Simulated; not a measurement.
# CrAu2: one candidate of a structure search, part 4 of 4

Aim: relax a trial structure of CrAu2 and see where it ends.

DFT PBE, scalar-relativistic, plane waves, PAW. Earlier steps stand in the parts before.

## Step 5: Relaxation on the finer mesh

The end of the coarse run is made exact in the group found at a tolerance of 0.06 Å and reduced to its primitive cell.

The input, input.yaml:

```yaml
crystal:
  lattice:
    - [2.9527570379, 0.0, 0.0]
    - [-1.476378519, 2.557162606, 0.0]
    - [0.0, 0.0, 14.3725291333]
  atoms:
    - { symbol: Cr, position: [0.6666666667, 0.3333333333, 0.0], spin: 3.77 }
    - { symbol: Cr, position: [0.3333333333, 0.6666666667, 0.5], spin: -3.77 }
    - { symbol: Au, position: [0.0, 0.0, 0.1514751771] }
    - { symbol: Au, position: [0.0, 0.0, 0.8485248229] }
    - { symbol: Au, position: [0.0, 0.0, 0.6514751126] }
    - { symbol: Au, position: [0.0, 0.0, 0.3485248874] }
basis:
  ecutwfc: 420
kpoints:
  mp_grid: { grid: [12, 12, 4] }
hamiltonian:
  xc: pbe
scf:
  occupations: { method: gaussian, width: 0.1 }
output:
  forces: true
  stress: true
  eigenvalues: true
  populations: true
magnetization:
  spin_polarized: true
relax:
  adjacent_minimum: "off"
  f_tol: 0.01
  max_steps: 80
  cell: { stress_tol: 0.05 }
```

Started as:

```bash
$ dft run input.yaml --threads 1 --pin off --max-ram 2560MiB --backend cpu --events-out ev --progress --plain --runs-dir out
```

Log:

```text
Warning: RAYON_NUM_THREADS=1 ignored (pool sized by the plan → 1); use --threads N
Engine: dft, aarch64-unknown-linux-gnu
Pseudopotentials: kind: paw
Pseudopotential: Cr, paw, valence charge 14, recommended cutoff 420 eV (normal), Cr.paw
Pseudopotential: Au, paw, valence charge 19, recommended cutoff 420 eV (normal), Au.paw
Functional definition: PBE
  parameter kappa = 0.804
  parameter beta = 0.06672455060314922
  exchange = pbe_x(kappa = kappa, mu = beta*pi^2/3)
  correlation = pbe_c(beta = beta)
Crystal: 6 atoms, lattice volume = 108.522 Å³
Basis set: ecut = 420 eV, 2077 PW (Γ), exchange–correlation on 40×40×200 points (8 copies of the dense FFT grid, shifted against one another)
Bands: 67, of which v1, the nominal top of the filled ones, is band 52 counted from 1 (51 counted from 0)
Symmetry: 12 space group operations
Space group: P-6m2 (ITA 187), of the structure as read, at distance tolerance 4.8e-5 Å
Magnetic group: BNS 194.267 (UNI 1497), of the structure as read, at distance tolerance 4.8e-5 Å
k-points: 57 of 576 (time reversal used)
Non-local potential: Cr, projectors of the file, l = 0: 3, l = 1: 2, l = 2: 3, l = 3: 1
Non-local potential: Au, projectors of the file, l = 0: 3, l = 1: 2, l = 2: 2, l = 3: 1
PAW form: soft (Blöchl's): semilocal exchange-correlation on the pseudo side does not see the compensation charge
PAW one-centre angular grid: Cr, 590 points (default); XC on 64 Gauss nodes
PAW one-centre angular grid: Au, 590 points (default); XC on 64 Gauss nodes
Initial density: superposition of atomic densities (chi_scale 0.1, normalization cell, long waves kept (reshape's long-wave potential 0.38 eV rms))
Starting moments: Σ|m| = 7.54 μB on 2 of 6 sites
Starting magnetic order: antiferromagnet; an inversion exchanges its spin sublattices: spin-degenerate at every k-point
Initial wavefunctions: pseudopotential atomic-orbital guess
Functional: x = pbe(κ = 0.804, μ = 0.2195149727645171), c = pbe(β = 0.06672455060314922)
SCF iter   1: F=—  HF=-59364.691132 eV  |F-HF|=—  |Δ(HF+E_count)|=         —  Δρ=1.00e-1 (↑1.00e-1 ↓1.00e-1)  dr2=1.50e2  dr2_m=1.69e-1  M=0.000 μB ∫|m|=7.218 μB  β_m=0.30  ethr=3.10e-3  ⟨swp⟩=5.9  Hψ=25801  notcnv=0  defer=183
Mixer restart at iter 1: flushing history
preconditioner: auto → Kerker (q_TF=auto, 2.709 Å⁻¹)  [metal: Δε(μ)=0.006 eV  Ē_g=7.379 eV  σ=0.100 eV  W_gap=0.03  n_scr=42 (ndim 8)  ℏωp=26.7 eV  f_vac=0.000  D(μ)=4.74/eV (n_scr^D=54)]
spin=Collinear: Kerker preconditioning applied to the charge; magnetization (m = ρ↑ − ρ↓) channel mixes plain (no charge-response kernel on spin).
SCF iter   2: F=—  HF=-59356.226423 eV  |F-HF|=—  |Δ(HF+E_count)|=    8.46e0  Δρ=4.57e-2 (↑4.57e-2 ↓4.57e-2)  dr2=4.92e1  dr2_m=5.56e-2  M=0.000 μB ∫|m|=7.472 μB  β_m=0.41  ethr=3.10e-3  ⟨swp⟩=2.7  Hψ=16096  notcnv=0  defer=840
SCF iter   3: F=—  HF=-59351.110971 eV  |F-HF|=—  |Δ(HF+E_count)|=    5.12e0  Δρ=1.67e-2 (↑1.67e-2 ↓1.67e-2)  dr2=8.42e0  dr2_m=1.36e-2  M=-0.000 μB ∫|m|=7.597 μB  β_m=0.53  ethr=3.10e-3  ⟨swp⟩=2.5  Hψ=12961  notcnv=0  defer=798
SCF iter   4: F=—  HF=-59350.545999 eV  |F-HF|=—  |Δ(HF+E_count)|=   5.65e-1  Δρ=1.18e-2 (↑1.18e-2 ↓1.18e-2)  dr2=7.37e-1  dr2_m=8.38e-3  M=-0.000 μB ∫|m|=7.710 μB  β_m=0.61  ethr=3.10e-3  ⟨swp⟩=2.9  Hψ=12385  notcnv=0  defer=748
SCF iter   5: F=—  HF=-59350.782637 eV  |F-HF|=—  |Δ(HF+E_count)|=   2.37e-1  Δρ=5.61e-3 (↑5.61e-3 ↓5.61e-3)  dr2=1.52e-1  dr2_m=1.04e-2  M=-0.000 μB ∫|m|=7.842 μB  β_m=0.80  ethr=7.09e-4  ⟨swp⟩=2.4  Hψ=12959  notcnv=0  defer=748
SCF iter   6: F=—  HF=-59350.784473 eV  |F-HF|=—  |Δ(HF+E_count)|=         —  Δρ=6.83e-3 (↑6.83e-3 ↓6.81e-3)  dr2=9.06e-2  dr2_m=2.98e-2  M=0.000 μB ∫|m|=8.111 μB  β_m=0.80  ethr=1.46e-4  ⟨swp⟩=2.2  Hψ=11668  notcnv=0  defer=742
SCF iter   7: F=—  HF=-59350.786053 eV  |F-HF|=—  |Δ(HF+E_count)|=   1.58e-3  Δρ=2.45e-3 (↑2.43e-3 ↓2.45e-3)  dr2=3.14e-2  dr2_m=1.17e-3  M=-0.000 μB ∫|m|=8.108 μB  β_m=0.90  ethr=8.72e-5  ⟨swp⟩=2.0  Hψ=9088  notcnv=0  defer=742
SCF iter   8: F=—  HF=-59350.785448 eV  |F-HF|=—  |Δ(HF+E_count)|=   6.05e-4  Δρ=9.17e-4 (↑8.88e-4 ↓9.17e-4)  dr2=6.62e-4  dr2_m=7.02e-4  M=0.000 μB ∫|m|=8.068 μB  β_m=0.95  ethr=3.02e-5  ⟨swp⟩=2.0  Hψ=9110  notcnv=0  defer=742
SCF iter   9: F=—  HF=-59350.785353 eV  |F-HF|=—  |Δ(HF+E_count)|=   9.53e-5  Δρ=5.29e-4 (↑4.05e-4 ↓5.29e-4)  dr2=6.36e-4  dr2_m=1.36e-4  M=-0.001 μB ∫|m|=8.069 μB  β_m=0.94  ethr=6.36e-7  ⟨swp⟩=2.0  Hψ=11832  notcnv=0  defer=742
SCF iter  10: F=—  HF=-59350.785385 eV  |F-HF|=—  |Δ(HF+E_count)|=   3.27e-5  Δρ=2.69e-4 (↑2.69e-4 ↓8.33e-5)  dr2=8.93e-5  dr2_m=2.68e-5  M=0.002 μB ∫|m|=8.067 μB  β_m=0.78  ethr=6.11e-7  ⟨swp⟩=1.6  Hψ=8016  notcnv=0  defer=742
SCF iter  11: F=—  HF=-59350.785349 eV  |F-HF|=—  |Δ(HF+E_count)|=   3.61e-5  Δρ=1.09e-4 (↑2.75e-5 ↓1.09e-4)  dr2=2.19e-5  dr2_m=3.21e-6  M=-0.001 μB ∫|m|=8.067 μB  β_m=0.72  ethr=8.59e-8  ⟨swp⟩=2.1  Hψ=11257  notcnv=0  defer=742
SCF iter  12: F=—  HF=-59350.785349 eV  |F-HF|=—  |Δ(HF+E_count)|=   4.69e-7  Δρ=1.39e-5 (↑1.39e-5 ↓1.09e-5)  dr2=4.89e-7  dr2_m=3.95e-8  M=-0.000 μB ∫|m|=8.066 μB  β_m=0.85  ethr=2.10e-8  ⟨swp⟩=2.0  Hψ=10296  notcnv=0  defer=742
SCF iter  13: F=—  HF=-59350.785349 eV  |F-HF|=—  |Δ(HF+E_count)|=   1.33e-7  Δρ=3.67e-6 (↑2.78e-6 ↓3.67e-6)  dr2=4.99e-8  dr2_m=3.27e-9  M=-0.000 μB ∫|m|=8.066 μB  β_m=0.92  ethr=4.70e-10  ⟨swp⟩=2.1  Hψ=10981  notcnv=0  defer=742
SCF iter  14: F=—  HF=-59350.785349 eV  |F-HF|=—  |Δ(HF+E_count)|=   2.09e-8  Δρ=5.91e-6 (↑4.42e-6 ↓5.91e-6)  dr2=3.26e-7  dr2_m=8.86e-9  M=0.000 μB ∫|m|=8.066 μB  β_m=0.96  ethr=4.80e-11  ⟨swp⟩=2.0  Hψ=9624  notcnv=0  defer=742
SCF iter  15: F=-59350.785349 eV  HF=-59350.785349 eV  |F-HF|=5.63e-8  |Δ(HF+E_count)|=   3.53e-9  Δρ=2.31e-6 (↑2.31e-6 ↓2.30e-6)  dr2=5.69e-8  dr2_m=1.93e-9  M=0.000 μB ∫|m|=8.066 μB  ethr=4.80e-11  ⟨swp⟩=8.8  Hψ=27332  notcnv=0
SCF 1 converged in 15 iterations: F = -59350.785349 eV  dr2 = 5.69e-8
relax step   1: F+E_penalty+E_count = -59350.78534875 eV  Δ(F+E_penalty+E_count) = +0.000e0 eV  max|allowed force component| = 5.324e-2 eV/Å  Δτ_max = 0.0000 Å  P = -0.287 GPa  Ω = 108.522 Å³  (15 SCF iters, dr2 threshold 1.00e-7 eV, accepted)
[... 22 lines left out ...]
relax step   2: F+E_penalty+E_count = -59350.79301266 eV  Δ(F+E_penalty+E_count) = -7.664e-3 eV  max|allowed force component| = 1.281e-2 eV/Å  Δτ_max = 0.0113 Å  P = +0.741 GPa  Ω = 107.013 Å³  energy of the carried Pulay correction = +4.705e-4 eV  (11 SCF iters, dr2 threshold 6.00e-7 eV, accepted)
[... 15 lines left out ...]
relax step   3: F+E_penalty+E_count = -59350.79406408 eV  Δ(F+E_penalty+E_count) = -1.051e-3 eV  max|allowed force component| = 3.312e-2 eV/Å  Δτ_max = 0.0012 Å  P = -0.433 GPa  Ω = 108.215 Å³  energy of the carried Pulay correction = +9.514e-5 eV  (9 SCF iters, dr2 threshold 6.00e-7 eV, accepted)
[... 13 lines left out ...]
relax step   4: F+E_penalty+E_count = -59350.79495395 eV  Δ(F+E_penalty+E_count) = -8.899e-4 eV  max|allowed force component| = 4.409e-4 eV/Å  Δτ_max = 0.0026 Å  P = -0.005 GPa  Ω = 107.825 Å³  energy of the carried Pulay correction = +2.164e-4 eV  (8 SCF iters, dr2 threshold 6.00e-7 eV, accepted)
[... 14 lines left out ...]
relax step   5: F+E_penalty+E_count = -59350.79477304 eV  Δ(F+E_penalty+E_count) = +1.809e-4 eV  max|allowed force component| = 4.898e-4 eV/Å  Δτ_max = 0.0000 Å  P = -0.005 GPa  Ω = 107.825 Å³  stress off target by 9.01e-3 GPa  SCF on the basis re-selected at this cell (its energy is not comparable with the rows above)  (9 SCF iters)
basis re-selected at this cell: Δ(F+E_penalty+E_count) = +1.809e-4 eV, ΔP = -0.000 GPa vs the last step (what re-selecting the basis moved, of the pressure what is left beyond the Pulay correction that the steps carried, after the strain that the cell walked since its last selection, with what the two solves' SCF thresholds leave and, on support functions, any second-order correction that the steps lacked; it is no measure of the basis error at this ecutwfc). This SCF's stress stands 9.01e-3 GPa from its target on what of the cell is left free (relax.cell.stress_tol is 5.00e-2 GPa) and its largest allowed force component is 4.90e-4 eV/Å (relax.f_tol is 1.00e-2 eV/Å): within both
SCF converged after 9 iterations
Magnetization: -0.0000 μB (52.0000 up, 52.0000 down)
Absolute magnetization: 8.0370 μB (∫|ρ↑−ρ↓|, with the PAW one-centre terms)
Spin contamination: 4.0931 ħ² per cell (⟨S²⟩ above its minimum at these occupations)
Per-site moments (μB) at R_I (Å): [(3.433754281569844, 1.146967392711891), (-3.433756126142685, 1.1469677630789838), (0.07441181703376731, 1.146967392711891), (0.07441181703376705, 1.1469673927118915), (-0.07441164095154043, 1.1469677630789838), (-0.07441164095154011, 1.1469677630789847)]
Free energy (F): -59350.794773 eV
Harris-Foulkes:  -59350.794773 eV  (|F-HF|=2.18e-11)
Internal energy: -59350.778699 eV  (E = F + TS)
E sigma→0 (E₀):  -59350.786736 eV
Entropy (-TS):   -0.016074 eV (-2.679 meV/atom)
Fermi energy:    16.740451 eV
--- Per-component energies (eV) ---
  E_band       = -1462.100248
  E_kinetic    = 3097.986874
  E_local      = -10684.331762  (includes V_loc(G=0)·N_el)
  E_nonlocal   = 462.255818
  E_hartree    = 4524.020756
  E_xc         = -1186.995332
  E_vxc        = -1451.121525  (∫ρ·V_xc dr)
  E_paw        = -41223.549272  (= ΣΔE_a)
  E_vpaw       = -1934.937867  (= ΣTr[D̂ρ^β])
  E_aug_tail   = 0.006540  (compensation charges beyond the density's cutoff)
  E_ewald      = -14340.172322
  E_smearing   = -0.016074  (= −TS)
  E_closure    = 0.000000  (closes the sum)
  Σ components = -59350.794773   (vs F -59350.794773, Δ=0.00e0)
--- Forces (eV/Å), atoms counted from 1 ---
  atom   1  Cr     0.00000000     0.00000000     0.00000000
  atom   2  Cr    -0.00000000    -0.00000000     0.00000000
  atom   3  Au    -0.00000000     0.00000000    -0.00048475
  atom   4  Au    -0.00000000     0.00000000     0.00048475
  atom   5  Au     0.00000000    -0.00000000    -0.00048981
  atom   6  Au     0.00000000    -0.00000000     0.00048981
  max |Σ_I F_I| component: 4.05e-18 eV/Å
--- Stress (GPa, compression-positive) ---
       -0.009012      -0.000000       0.000000
        0.000000      -0.009012       0.000000
        0.000000       0.000000       0.003246
  P = ⅓ Tr σ = -0.0049 GPa (-0.049 kbar)
--- Band table (eV; the first three rows and the last of 114) ---
  k-point 0 ↑: bands = ["-88.7099", "-88.7099", "-88.6590", "-88.6590", "-55.8972", "-52.3956", "-40.2357", "-40.2350", "-40.1318", "-40.1312", "-40.0482", "-40.0482", "-40.0482", "-40.0482", "-39.9966", "-39.9966", "-39.9966", "-39.9966", "-27.2201", "-27.2201", "-27.1858", "-23.7869", "-23.7869", "-23.6778", "8.1356", "8.7794", "8.9707", "9.6694", "10.5853", "11.1700", "11.2975", "12.4077", "12.4077", "12.4569", "12.4569", "12.5403", "12.5403", "12.5800", "12.5800", "13.0637", "13.3869", "13.3869", "13.4309", "13.4509", "13.4509", "13.8980", "13.8980", "13.9704", "13.9704", "15.0187", "15.5464", "15.5464", "16.3525", "16.5292", "16.5292", "17.3083", "18.5026", "18.5026", "19.7174", "19.7174", "20.3323", "22.8984", "25.8643", "29.5055", "31.3223", "31.3341", "31.6795"]
[... 3 lines left out ...]
--- Relaxed structure (4 steps of the walk, 4 accepted, 1 SCFs on fresh bases) ---
  F+E_penalty+E_count = -59350.79477304 eV   max|allowed force component| = 4.898e-4 eV/Å   (the final SCF, on the basis selected at the relaxed cell)
  cell:  # Å, volume = 107.8253 Å³
    - [2.9300600370211742, 2.8645712988037e-11, 0.0]
    - [-1.4650300185353948, 2.5375064266595873, 0.0]
    - [0.0, 0.0, 14.502299926258837]
  atoms:
    - { symbol: Cr, position: [0.6666666666666667, 0.3333333333333333, 4.2746911512716774e-20] }
    - { symbol: Cr, position: [0.33333333333333326, 0.6666666666666667, 0.5] }
    - { symbol: Au, position: [-5.695944307088521e-34, 7.740720100362876e-34, 0.15216293047960497] }
    - { symbol: Au, position: [-3.5486593719727738e-34, 8.556633840640377e-34, 0.847837069520395] }
    - { symbol: Au, position: [-1.9535281588421097e-34, -1.9561008902083806e-33, 0.6521630084900738] }
    - { symbol: Au, position: [-6.041323575586121e-35, -1.686221729956251e-33, 0.347836991509926] }
--- Löwdin populations: 6 sites ---
  site symbol       q [e]    m [muB]
     0     Cr     13.8975     3.8302
     1     Cr     13.8975    -3.8302
     2     Au     18.8303     0.0591
     3     Au     18.8303     0.0591
     4     Au     18.8303    -0.0591
     5     Au     18.8303    -0.0591
  spilling = 0.008498 (of n_electrons = 104.000000)
```

Run time: 8.2 min. Hardware: 1 thread of Arm Neoverse V2, shared host; peak memory 0.82 GiB.

Step by step:

| step | E - E(step 1) (eV/cell) | largest force component (eV/Å) | pressure (GPa) | volume (Å³) |
| --- | --- | --- | --- | --- |
| 1 | 0.0000 | 0.0532 | -0.29 | 108.52 |
| 2 | -0.0077 | 0.0128 | 0.74 | 107.01 |
| 3 | -0.0087 | 0.0331 | -0.43 | 108.22 |
| 4 | -0.0096 | 0.0004 | 0.00 | 107.83 |
| 5 | -0.0094 | 0.0005 | 0.00 | 107.83 |

Step 1 is the start. Step 5 repeats the geometry before it on a plane-wave basis chosen anew for that cell, so its energy need not be comparable with the rows above.

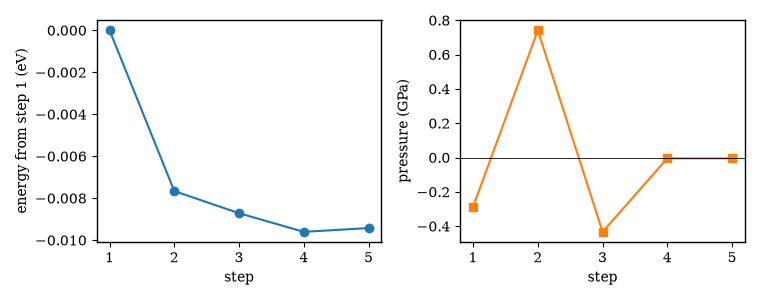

Energy and pressure along the relaxation.

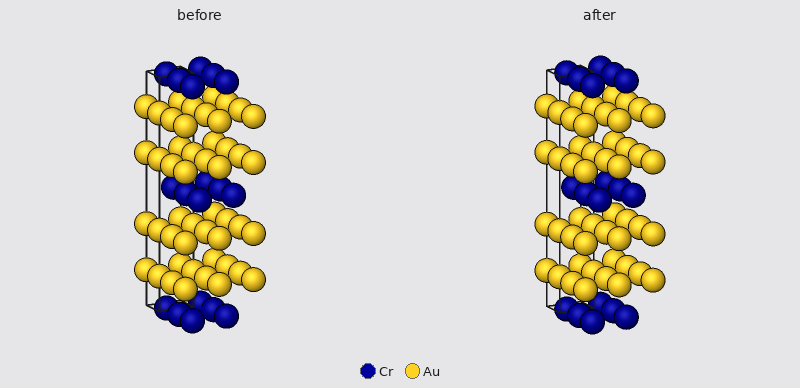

Before and after, at one scale.

|  | before | after | change |
| --- | --- | --- | --- |
| a (Å) | 2.953 | 2.930 | -0.8 % |
| b (Å) | 2.953 | 2.930 | -0.8 % |
| c (Å) | 14.373 | 14.502 | +0.9 % |
| volume (Å³/atom) | 18.09 | 17.97 | -0.6 % |
| shortest distance (Å) | 2.765 | 2.781 | +0.6 % |
| space group (0.01 Å) | P6_3/mmc | P6_3/mmc | same |

Site by site:

```tsv
atom	moment in the atom's sphere (μB)	Löwdin electrons
Cr1	3.43	13.90
Cr2	-3.43	13.90
Au3	0.07	18.83
Au4	0.07	18.83
Au5	-0.07	18.83
Au6	-0.07	18.83
```

The Löwdin counts miss 0.88 of the 104 electrons, which the atomic orbitals do not span, so they are no charges.

## Step 6: Summary of results

The summary covers parts 1 to 4. Changes of volume or cell count from the first structure of part 1.

| quantity | value |
| --- | --- |
| symmetry at the end (tolerance 0.05 Å) | space group P6_3/mmc (No. 194) |
| conventional cell | a = 2.930 Å, b = 2.930 Å, c = 14.502 Å, α = 90.00°, β = 90.00°, γ = 120.00° |
| volume | 17.97 Å³/atom |
| energy over the elements | +0.34 eV/atom |
| gap on the mesh | none (metal) |
| total moment | 0.00 μB/cell |

In words: The space group P6_3/mmc (No. 194) is kept, and the volume per atom shrinks by 22.2 % from the first guess. With a positive formation energy it can't be a ground state. No finished test with a distortion of lower symmetry is shown, so the end may be a saddle point. The runs treat Au without spin-orbit coupling. Other magnetic orders were not searched.
